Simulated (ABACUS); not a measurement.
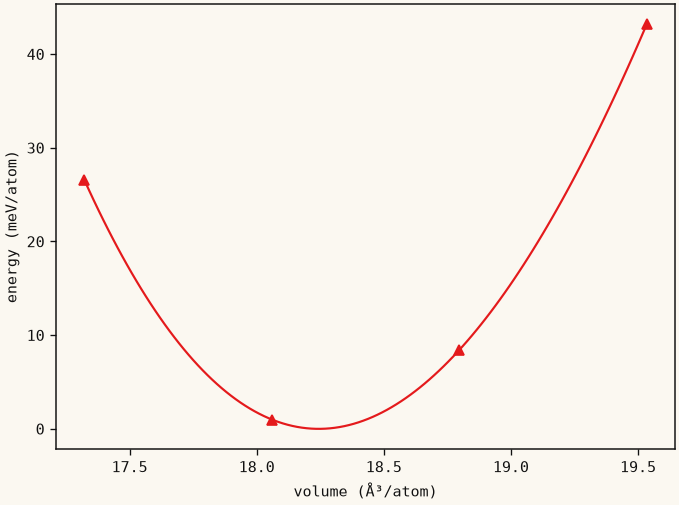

The figure shows the energy against volume for Nb, space group Im-3m (No. 229).

Cell as given: a = 2.882 Å, b = 2.882 Å, c = 2.882 Å, α = 109.47°, β = 109.47°, γ = 109.47°; 1 atom.

How it was computed, with ABACUS 3.10.1: DFT in plane waves or numerical atomic orbitals with pseudopotentials, no spin polarisation; energies at scaled volumes of the given cell, shape and fractions fixed, counted from the fit's minimum, third-order Birch-Murnaghan fit. Level: B86bPBE.

k mesh 9×9×9; occupations Fermi–Dirac; smearing width 0.05 eV; potentials SPMS ONCV 1.0 PBE; wave cutoff 1116 eV; density cutoff 4463 eV; program settings basis pw.

What equilibrium volume and bulk modulus follow from the curve?

A third-order Birch–Murnaghan fit gives V0 = 18.24 Å³/atom, B0 = 169 GPa and B′ = 3.6.

The computed values:

```
volume (Å³/atom)  energy (meV/atom)
           17.32              26.53
           18.06               0.99
           18.80               8.42
           19.53              43.18
```

Time and hardware: 5 timed runs behind this (B86bPBE equation of state) needed 1.5 to 6.2 s of wall time each (median 1.6 s), on 4 MPI ranks of Intel Xeon Platinum 8559C (Emerald Rapids). Launch command: `OMP_NUM_THREADS=1 mpirun -np 4 abacus > log`. The hosts were shared with other jobs.
